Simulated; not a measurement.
# CH4AlNO: single points with varied inputs

Aim: run CH4AlNO under a spread of inputs, and see what each costs and gives.

The runs use an electronic-structure code, Gaussian basis; the settings change from run to run.

## 1. The geometry

The structure was relaxed beforehand with PBE0-D4 in a triple-zeta def2 set.

SMILES `[NH2][AlH][CH]=O`, 8 atoms, charge 0, spin multiplicity 1.

Atoms are counted from 1 here; the program's logs count them from 0.

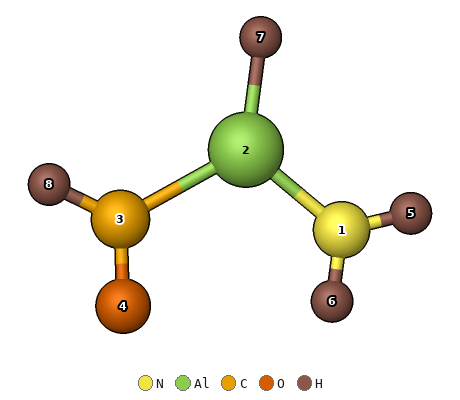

The geometry (nitrogen yellow, aluminium green, carbon amber, oxygen orange, hydrogen brown); atoms are numbered from 1 in the order of the file.

## 2. CAM-B3LYP/6-31G

Set apart from the defaults: D4 dispersion, the search for lower states set to off.

in.yaml reads:

```yaml
crystal:
  periodic: [false, false, false]
  atoms:
    - {symbol: N, position_ang: [-0.601561, 1.119545, -0.859374]}
    - {symbol: Al, position_ang: [0.699498, 0.376085, 0.059353]}
    - {symbol: C, position_ang: [0.147554, -1.421091, 0.811143]}
    - {symbol: O, position_ang: [-0.978778, -1.797300, 0.565964]}
    - {symbol: H, position_ang: [-0.580350, 2.008027, -1.331160]}
    - {symbol: H, position_ang: [-1.498057, 0.672130, -0.973800]}
    - {symbol: H, position_ang: [2.108010, 1.077032, 0.240201]}
    - {symbol: H, position_ang: [0.795784, -2.091528, 1.431772]}
basis:
  gaussian: {orbitals: 6-31G}
hamiltonian: {xc: {name: CAM-B3LYP}, dispersion: d4}
scf: {lower_state_search: off}
output: {forces: true}
```

Command:

```sh
$ dft run in.yaml --threads 2 --pin off --events-out ev --progress --plain --max-ram 4352MiB
```

The program printed, cut to the lines that bear on the results:

```text
Functional definition: CAM-B3LYP
  name "CAM-B3LYP"
  cite "Yanai, Tew & Handy, Chem. Phys. Lett. 393, 51 (2004) doi:10.1016/j.cplett.2004.06.011"
  cite "Iikura, Tsuneda, Yanai & Hirao, J. Chem. Phys. 115, 3540 (2001) doi:10.1063/1.1383587"
  cite "Becke, Phys. Rev. A 38, 3098 (1988) doi:10.1103/PhysRevA.38.3098"
  cite "Lee, Yang & Parr, Phys. Rev. B 37, 785 (1988) doi:10.1103/PhysRevB.37.785"
  cite "Vosko, Wilk & Nusair, Can. J. Phys. 58, 1200 (1980) doi:10.1139/p80-159"
[...]
  # Exact exchange under (alpha + beta erf(omega r))/r, Becke's under what is left of 1/r.
[...]
600 factors; integrals over basis functions are off by at most 2.5e-4 eV
259 factors; integrals over basis functions are off by at most 6.8e-6 eV
[...]
mean field -11231.63422602 eV, -412.7549447310 hartree, gradient 5.1e-6 eV, S^2 0.000000; 0 other end points of the search recorded, 0 dependent functions left out
[...]
reference -11231.63434219 eV, -412.7549490002 hartree; 19, 19 occupied and 29, 29 virtual orbitals, 600 factors
Total energy: -11231.74278657 eV, -412.7589342576 hartree
Atom 0 at    -0.601561     1.119545    -0.859374 Å, force    -0.326244     0.097126    -0.182175 eV/Å
Atom 1 at     0.699498     0.376085     0.059353 Å, force     0.410511    -0.248280     0.297342 eV/Å
Atom 2 at     0.147554    -1.421091     0.811143 Å, force     2.276838     0.636656     0.562693 eV/Å
Atom 3 at    -0.978778    -1.797300     0.565964 Å, force    -2.426040    -0.800837    -0.533108 eV/Å
Atom 4 at    -0.580350     2.008027    -1.331160 Å, force     0.099462     0.172212    -0.053470 eV/Å
Atom 5 at    -1.498057     0.672130    -0.973800 Å, force    -0.156903    -0.157763     0.022814 eV/Å
Atom 6 at     2.108010     1.077032     0.240201 Å, force     0.115260     0.073058     0.006347 eV/Å
Atom 7 at     0.795784    -2.091528     1.431772 Å, force     0.007117     0.227828    -0.120444 eV/Å
Dipole moment:     0.221366     0.318094    -0.083592 e Å
Checks for a lower state left out: stability, starts, cluster_reference, orbital_swaps, neighbouring_geometries, increment
```

It took 1.1 s on 2 threads of Arm Neoverse V1, shared host.

Largest force 2.610 eV/Å, dipole 1.90 D.

## 3. wB97M-V/6-31G*

This run has atoms shaken by 0.08 Å.

in.yaml reads:

```yaml
crystal:
  periodic: [false, false, false]
  atoms:
    - {symbol: N, position_ang: [-0.594959, 1.144911, -0.891818]}
    - {symbol: Al, position_ang: [0.738050, 0.486881, 0.053184]}
    - {symbol: C, position_ang: [0.184340, -1.459412, 0.844399]}
    - {symbol: O, position_ang: [-1.011155, -1.846199, 0.563801]}
    - {symbol: H, position_ang: [-0.602069, 2.108526, -1.269033]}
    - {symbol: H, position_ang: [-1.453073, 0.674951, -0.912879]}
    - {symbol: H, position_ang: [2.164313, 1.063782, 0.190661]}
    - {symbol: H, position_ang: [0.761159, -2.145090, 1.284893]}
basis:
  gaussian: {orbitals: "6-31G*"}
hamiltonian: {xc: {name: wB97M-V}}
output: {forces: true}
```

The command is unchanged.

The program printed, cut to the lines that bear on the results:

```text
Functional definition: wB97M-V
  name "wB97M-V"
  cite "Mardirossian & Head-Gordon, J. Chem. Phys. 144, 214110 (2016) doi:10.1063/1.4952647"
  cite "Becke, J. Chem. Phys. 107, 8554 (1997) doi:10.1063/1.475007"
  cite "Vydrov & Van Voorhis, J. Chem. Phys. 133, 244103 (2010) doi:10.1063/1.3521275"
  # Of w^i u^j: cxij and so on, Table III.
[...]
  gx(w, u) = 1 - cx + cx01*u + cx10*w
  gss(w, u) = css00 + css04*u^4 + css10*w + css20*w^2 + css43*w^4*u^3
  gos(w, u) = cos00 + cos10*w + (cos20 + cos21*u)*w^2 + (cos60 + cos61*u)*w^6
[...]
      + integral(e_c_pw_mod_opposite_spin*gos(b97_w_opposite, b97_u_opposite)) + vv10(b, c)
699 factors; integrals over basis functions are off by at most 9.9e-4 eV
197 factors; integrals over basis functions are off by at most 4.0e-6 eV
[...]
mean field -11232.70179481 eV, -412.7941771605 hartree, gradient 6.6e-5 eV, S^2 0.000000; 0 other end points of the search recorded, 0 dependent functions left out
[...]
reference -11232.70184203 eV, -412.7941788957 hartree; 19, 19 occupied and 53, 53 virtual orbitals, 699 factors
Total energy: -11232.70184203 eV, -412.7941788957 hartree
Atom 0 at    -0.594959     1.144911    -0.891818 Å, force     1.871063     1.814291    -0.047286 eV/Å
Atom 1 at     0.738050     0.486881     0.053184 Å, force    -0.665254    -1.956714     0.678712 eV/Å
Atom 2 at     0.184340    -1.459412     0.844399 Å, force    -6.119064     3.059141    -3.844168 eV/Å
Atom 3 at    -1.011155    -1.846199     0.563801 Å, force     3.669248     1.423299     0.911290 eV/Å
Atom 4 at    -0.602069     2.108526    -1.269033 Å, force    -0.329587    -1.049205     0.214636 eV/Å
Atom 5 at    -1.453073     0.674951    -0.912879 Å, force    -1.651105    -0.603677    -0.193748 eV/Å
Atom 6 at     2.164313     1.063782     0.190661 Å, force     0.409720     0.354760     0.022232 eV/Å
Atom 7 at     0.761159    -2.145090     1.284893 Å, force     2.814980    -3.041894     2.258333 eV/Å
Dipole moment:     0.264103     0.445705    -0.027399 e Å
```

Wall time 6 s (2 threads of Arm Neoverse V1, shared host).

Largest force 7.847 eV/Å, dipole 2.49 D.

## 4. PBE0/def2-mTZVPP

Set apart from the defaults: unrestricted orbitals, relativity set to none, the search for lower states set to off.

in.yaml reads:

```yaml
crystal:
  periodic: [false, false, false]
  atoms:
    - {symbol: N, position_ang: [-0.601561, 1.119545, -0.859374]}
    - {symbol: Al, position_ang: [0.699498, 0.376085, 0.059353]}
    - {symbol: C, position_ang: [0.147554, -1.421091, 0.811143]}
    - {symbol: O, position_ang: [-0.978778, -1.797300, 0.565964]}
    - {symbol: H, position_ang: [-0.580350, 2.008027, -1.331160]}
    - {symbol: H, position_ang: [-1.498057, 0.672130, -0.973800]}
    - {symbol: H, position_ang: [2.108010, 1.077032, 0.240201]}
    - {symbol: H, position_ang: [0.795784, -2.091528, 1.431772]}
basis:
  gaussian: {orbitals: def2-mTZVPP}
magnetization: {spin_polarized: true, initial_magnetization: 0}
hamiltonian: {xc: {name: PBE0}, pseudopotentials: {relativity: none}}
scf: {lower_state_search: off}
```

Launched as before.

The program printed, cut to the lines that bear on the results:

```text
Functional definition: PBE0
  name "PBE0"
  cite "Adamo & Barone, J. Chem. Phys. 110, 6158 (1999) doi:10.1063/1.478522"
  cite "Perdew, Burke & Ernzerhof, Phys. Rev. Lett. 77, 3865 (1996) doi:10.1103/PhysRevLett.77.3865"
  parent pbe
[...]
972 factors; their error is unknown
[...]
mean field -11229.49337873 eV, -412.6762700444 hartree, gradient 3.2e-6 eV, S^2 0.000000; 0 other end points of the search recorded, 0 dependent functions left out
reference -11229.49340836 eV, -412.6762711334 hartree; 19, 19 occupied and 90, 90 virtual orbitals, 972 factors
Total energy: -11229.49340836 eV, -412.6762711334 hartree
Checks for a lower state left out: stability, starts, cluster_reference, orbital_swaps, neighbouring_geometries, increment
```

It took 1.4 s on 2 threads of Arm Neoverse V1, shared host.

⟨S²⟩ 0.000.

## 5. wPBEh/def2-SVP

This run has charge -1, multiplicity 2, restricted open-shell orbitals.

Edit in.yaml of step 4 so:

```diff
@@ -12,5 +12,6 @@
 basis:
-  gaussian: {orbitals: def2-mTZVPP}
-magnetization: {spin_polarized: true, initial_magnetization: 0}
-hamiltonian: {xc: {name: PBE0}, pseudopotentials: {relativity: none}}
-scf: {lower_state_search: off}
+  gaussian: {orbitals: def2-SVP}
+total_charge: -1
+magnetization: {spin_polarized: false, initial_magnetization: 1}
+hamiltonian: {xc: {name: wPBEh}}
+output: {forces: true}
```

Same command.

The program printed, cut to the lines that bear on the results:

```text
Functional definition: wPBEh
  name "wPBEh"
  cite "Heyd, Scuseria & Ernzerhof, J. Chem. Phys. 118, 8207 (2003) doi:10.1063/1.1564060"
  cite "Krukau, Vydrov, Izmaylov & Scuseria, J. Chem. Phys. 125, 224106 (2006) doi:10.1063/1.2404663"
  cite "Heyd & Scuseria, J. Chem. Phys. 120, 7274 (2004) doi:10.1063/1.1668634"
  cite "Ernzerhof & Perdew, J. Chem. Phys. 109, 3313 (1998) doi:10.1063/1.476928"
  cite "Perdew, Burke & Ernzerhof, Phys. Rev. Lett. 77, 3865 (1996) doi:10.1103/PhysRevLett.77.3865"
  parent pbe
[...]
785 factors; integrals over basis functions are off by at most 8.9e-4 eV
81 factors; integrals over basis functions are off by at most 5.4e-7 eV
[...]
mean field -11222.57559941 eV, -412.4220463435 hartree, gradient 6.0e-5 eV, S^2 0.750000; 1 other end points of the search recorded, 0 dependent functions left out
[...]
reference -11222.57563685 eV, -412.4220477191 hartree; 20, 19 occupied and 60, 61 virtual orbitals, 785 factors
Total energy: -11222.57563685 eV, -412.4220477191 hartree
Atom 0 at    -0.601561     1.119545    -0.859374 Å, force    -0.733353     0.863115    -0.758036 eV/Å
Atom 1 at     0.699498     0.376085     0.059353 Å, force     0.618871    -1.996648     1.325337 eV/Å
Atom 2 at     0.147554    -1.421091     0.811143 Å, force     2.276283     2.211958    -0.289895 eV/Å
Atom 3 at    -0.978778    -1.797300     0.565964 Å, force    -2.840141    -1.186993    -0.488745 eV/Å
Atom 4 at    -0.580350     2.008027    -1.331160 Å, force    -0.088839     0.222316    -0.155535 eV/Å
Atom 5 at    -1.498057     0.672130    -0.973800 Å, force    -0.155345    -0.164962     0.027394 eV/Å
Atom 6 at     2.108010     1.077032     0.240201 Å, force     0.375161     0.401430    -0.067654 eV/Å
Atom 7 at     0.795784    -2.091528     1.431772 Å, force     0.547363    -0.350216     0.407134 eV/Å
Dipole moment:    -0.274547     0.361203    -0.304229 e Å
```

It took 3.3 s on 2 threads of Arm Neoverse V1, shared host.

Largest force 3.187 eV/Å.

## 6. revPBE0/def2-TZVPP

Set apart from the defaults: D3(BJ) with three-body dispersion.

Edit in.yaml of step 5 so:

```diff
@@ -12,6 +12,3 @@
 basis:
-  gaussian: {orbitals: def2-SVP}
-total_charge: -1
-magnetization: {spin_polarized: false, initial_magnetization: 1}
-hamiltonian: {xc: {name: wPBEh}}
-output: {forces: true}
+  gaussian: {orbitals: def2-TZVPP}
+hamiltonian: {xc: {name: revPBE0}, dispersion: d3bjatm}
```

Launched as before.

The program printed, cut to the lines that bear on the results:

```text
Functional definition: revPBE0
  name "revPBE0"
  cite "Zhang & Yang, Phys. Rev. Lett. 80, 890 (1998) doi:10.1103/PhysRevLett.80.890"
  cite "Adamo & Barone, J. Chem. Phys. 110, 6158 (1999) doi:10.1063/1.478522"
  cite "Perdew, Burke & Ernzerhof, Phys. Rev. Lett. 77, 3865 (1996) doi:10.1103/PhysRevLett.77.3865"
[...]
1022 factors; their error is unknown
[...]
mean field -11234.64743149 eV, -412.8656779896 hartree, gradient 3.1e-5 eV, S^2 0.000000; 0 other end points of the search recorded, 0 dependent functions left out
reference -11234.64747148 eV, -412.8656794595 hartree; 19, 19 occupied and 172, 172 virtual orbitals, 1022 factors
Total energy: -11234.92430199 eV, -412.8758527930 hartree
```

Wall time 2.7 s (2 threads of Arm Neoverse V1, shared host); peak memory 0.38 GiB.

(Part 1 of 2 ends here.)
